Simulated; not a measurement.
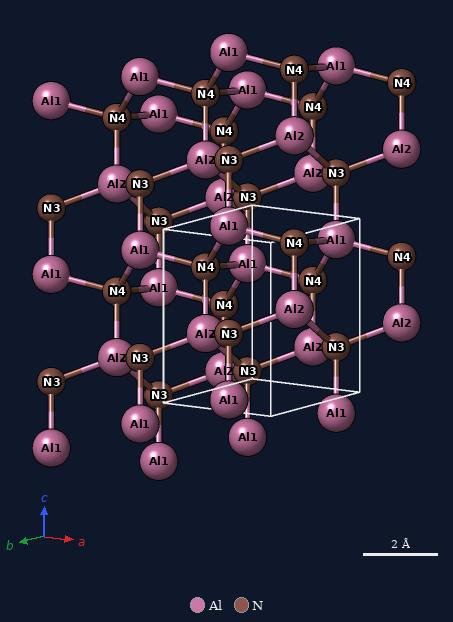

Fig. 1: The structure (ball-and-stick view of the cell of the calculation, repeated 2 × 3 × 2, seen at an oblique angle; atoms are numbered from 1 in the order of the input).

**Single-point calculation, with input and output: AlN**

AlN (P6₃mc, 4 atoms in the cell), computed with DFT PBE, scalar-relativistic, plane waves, PAW, no spin polarisation.

The structure was made by swapping elements on the sites of another compound; it need not be a known phase. It belongs to a series of runs on one base structure; here: band edges sought over the zone. Figures and captions count atoms from 1; the log counts them from 0 in places.

### Input
```yaml
crystal:
  lattice:
    - [3.1302376707, 0.0, 0.0]
    - [-1.5651188354, 2.7108653427, 0.0]
    - [0.0, 0.0, 5.0182912983]
  atoms:
    - { symbol: Al, position: [0.3333333333, 0.6666666667, -0.0027436652] }
    - { symbol: Al, position: [0.6666666667, 0.3333333333, 0.4972563348] }
    - { symbol: "N", position: [0.3333333333, 0.6666666667, 0.3787436652] }
    - { symbol: "N", position: [0.6666666667, 0.3333333333, 0.8787436652] }
basis:
  ecutwfc: 420
kpoints:
  mp_grid: { grid: [12, 12, 6] }
  band_path: { path: [VBM, CBM], npoints: 2 }
hamiltonian:
  xc: pbe
scf:
  occupations: { method: gaussian, width: 0.02 }
output:
  forces: true
  stress: true
  eigenvalues: true
checkpoint:
  read: start.run
  write: ck
  compress: false
  write_wavefunctions: false
  write_every: 100000
```

Command:
```bash
dft run input.yaml --threads 1 --pin off --max-ram 2560MiB --backend cpu --events-out ev --progress --plain --runs-dir out
```

### The program's output
```
Engine: dft, x86_64-unknown-linux-gnu
Pseudopotentials: kind: paw
Pseudopotential: Al, paw, valence charge 3, recommended cutoff 420 eV (normal), Al.paw
Pseudopotential: N, paw, valence charge 5, recommended cutoff 420 eV (normal), N.paw
Functional definition: PBE
  parameter kappa = 0.804
  parameter beta = 0.06672455060314922
  exchange = pbe_x(kappa = kappa, mu = beta*pi^2/3)
  correlation = pbe_c(beta = beta)
Crystal: 4 atoms, lattice volume = 42.583 Å³
Basis set: ecut = 420 eV, 833 PW (Γ), exchange–correlation on 48×48×72 points (8 copies of the dense FFT grid, shifted against one another)
Bands: 12, of which v1, the nominal top of the filled ones, is band 8 counted from 1 (7 counted from 0)
Symmetry: 12 space group operations
Space group: P63mc (ITA 186), of the structure as read, at distance tolerance 3.5e-5 Å
k-points: 76 of 864 (time reversal used)
Non-local potential: Al, projectors of the file, l = 0: 2, l = 1: 2, l = 2: 1
Non-local potential: N, projectors of the file, l = 0: 2, l = 1: 2, l = 2: 1
PAW form: soft (Blöchl's): semilocal exchange-correlation on the pseudo side does not see the compensation charge
PAW one-centre angular grid: Al, 110 points (default); XC on 64 Gauss nodes
PAW one-centre angular grid: N, 110 points (default); XC on 64 Gauss nodes
Initial density: read from a saved state, or passed on in memory by an earlier SCF of this step, an earlier step, the calling program or the single point that the run made first
Stability of the state it starts from, as read at its close in the unpolarized treatment: not read negative (Ritz values of 1 − χ₀K, real part plus size of imaginary part, from 1.0 to 1.8, by its mixing steps under the symmetry group of the SCF that read it)
Initial wavefunctions: pseudopotential atomic-orbital guess
Functional: x = pbe(κ = 0.804, μ = 0.2195149727645171), c = pbe(β = 0.06672455060314922)
iter 1 solved again at ethr=8.18e-9 eV; its pass at ethr=3.10e-3 eV (dr2=1.31e-6 eV) is discarded
SCF iter   1: F=—  HF=-1848.507980 eV  |F-HF|=—  |Δ(HF+E_count)|=         —  Δρ=3.99e-8  dr2=5.78e-13  ethr=8.18e-9  ⟨swp⟩=3.1  Hψ=8869  notcnv=0
eigensolver tolerance schedule: the retry pair's looser diagonalisation over-reported the residual by 2263864.54 of it (diagonalisation noise at an unbounded share of the residual, at the tolerance the schedule requests for it); recorded, not acted on — ethr = c·dr2/N_el stays at c = 1.0e-1
preconditioner: auto → none  [insulator: Δε(μ)=4.034 eV  Ē_g=12.985 eV  σ=0.020 eV  W_gap=1.00  n_scr=2 (ndim 8)  ℏωp=22.8 eV  f_vac=0.000  D(μ)=0.00/eV (n_scr^D=0)  ε∞_Penn≈4.1]
SCF iter   2: F=-1848.507980 eV  HF=-1848.507980 eV  |F-HF|=2.27e-13  |Δ(HF+E_count)|=  3.79e-10  Δρ=2.75e-8  dr2=3.06e-13  ethr=1.00e-12  ⟨swp⟩=4.2  Hψ=3407  notcnv=0
SCF 1 converged in 2 iterations: F = -1848.507980 eV  dr2 = 3.06e-13
  greatest PAW one-centre occupation: 0.787 electrons in one spin orbital (limit 2), on the N atom at site 3 (counted from 0), in its partial waves of l = 0
NSCF: frozen V_eff on 28 k-points
NSCF: frozen V_eff on 28 k-points
NSCF: frozen V_eff on 28 k-points
NSCF: frozen V_eff on 27 k-points
NSCF: frozen V_eff on 4 k-points
NSCF: frozen V_eff on 3 k-points
NSCF: frozen V_eff on 3 k-points
NSCF: frozen V_eff on 3 k-points
NSCF: frozen V_eff on 3 k-points
NSCF: frozen V_eff on 3 k-points
SCF converged after 2 iterations
Free energy (F): -1848.507980 eV
Harris-Foulkes:  -1848.507980 eV  (|F-HF|=2.27e-13)
Internal energy: -1848.507980 eV  (E = F + TS)
E sigma→0 (E₀):  -1848.507980 eV
Fermi energy:    8.958714 eV
--- Per-component energies (eV) ---
  E_band       = 27.844580
  E_kinetic    = 317.313853
  E_local      = -451.619007  (includes V_loc(G=0)·N_el)
  E_nonlocal   = 110.504601
  E_hartree    = 156.644665
  E_xc         = -203.248013
  E_vxc        = -215.377343  (∫ρ·V_xc dr)
  E_paw        = -1190.066390  (= ΣΔE_a)
  E_vpaw       = -46.267038  (= ΣTr[D̂ρ^β])
  E_aug_tail   = 0.000195  (compensation charges beyond the density's cutoff)
  E_ewald      = -588.037886
  E_smearing   = -0.000000  (= −TS)
  E_closure    = -0.000000  (closes the sum)
  Σ components = -1848.507980   (vs F -1848.507980, Δ=0.00e0)
--- Forces (eV/Å), atoms counted from 1 ---
  atom   1  Al    -0.00000000     0.00000000    -0.00261808
  atom   2  Al     0.00000000    -0.00000000    -0.00261808
  atom   3  N      0.00000000    -0.00000000     0.00262577
  atom   4  N      0.00000000     0.00000000     0.00262577
  max |Σ_I F_I| component: 1.54e-5 eV/Å
--- Stress (GPa, compression-positive) ---
       -0.010385      -0.000000       0.000000
        0.000000      -0.010385       0.000000
        0.000000       0.000000       0.003053
  P = ⅓ Tr σ = -0.0059 GPa (-0.059 kbar)
--- Band table (eV; the first three rows and the last of 76) ---
  k-point 0: bands = ["-8.1122", "-6.0347", "1.0465", "6.1009", "6.1009", "6.7402", "6.7402", "6.9416", "10.9758", "13.4557", "17.3942", "17.9782"]
  k-point 1: bands = ["-8.0085", "-6.2335", "1.4063", "6.1413", "6.1413", "6.3386", "6.6953", "6.6953", "11.4772", "13.5204", "17.2214", "17.9485"]
  k-point 2: bands = ["-7.7086", "-6.7085", "2.3543", "5.0598", "6.2539", "6.2539", "6.5737", "6.5737", "12.4364", "13.5752", "16.9470", "17.9318"]
  k-point 75: bands = ["-5.6440", "-5.6440", "2.1733", "2.1733", "3.1643", "3.1643", "6.1559", "6.1559", "14.2956", "14.2956", "14.6563", "14.6563"]
```

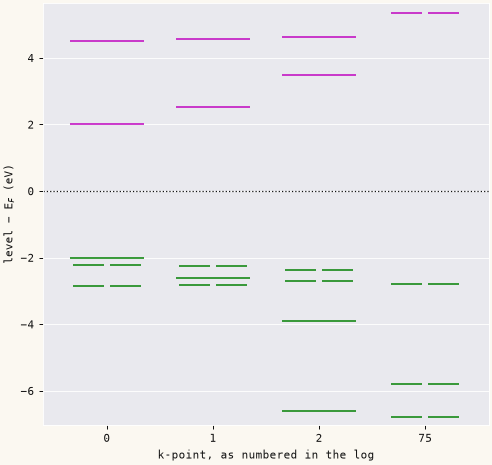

Fig. 2: Kohn–Sham levels near the Fermi level (dotted) at the few k-points that the log prints; levels within 0.02 eV of each other stand side by side. Among these points the highest filled and lowest empty levels are 4.03 eV apart, which is the gap on the mesh.

### Key numbers

| quantity | value |
| --- | --- |
| outcome | converged |
| space group (tolerance 0.01 Å) | P6₃mc (186) |
| electrons treated | 16 |
| free energy | −1848.5080 eV |
| Fermi energy | 8.959 eV |
| gap on the k-point mesh | 4.03 eV |
| gap on the band path | 4.03 eV |
| pressure | −0.01 GPa |
| largest force (length of the vector) | 0.003 eV/Å |
| hardware | 1 thread of Intel Xeon (Sapphire Rapids), 32 GiB of memory available, shared host |
| wall time | 4.9 s |
| peak memory | 0.39 GiB |
